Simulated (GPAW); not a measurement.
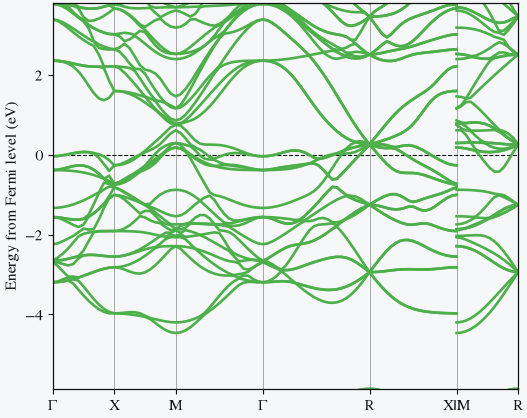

Band structure. Energies are counted from the Fermi level.

System: Nb₃In, space group Pm-3n, 8 atoms in the cell; cubic a = 5.303 Å.

Level of theory: PBEsol, PAW data sets generated in the run's folder for this functional, no spin polarisation, no spin-orbit coupling, 5×5×5 k mesh, 600 eV cutoff, Fermi-Dirac smearing of 0.05 eV; code GPAW.

Metal, semiconductor or insulator?

A metal: 6 bands cross the Fermi level along this path.

Which levels at X lie nearest to the Fermi level?

At X the nearest levels lie 0.27 eV below and 1.59 eV above the Fermi level.

Spin-orbit coupling is left out, which matters for In. The cell is at −4 GPa in this functional.

The PBEsol band structure behind this (8 atoms in its input) took 5.5 min of wall time on one thread of AMD EPYC 9R45 (Zen 5). The host was shared, so the time is rough.
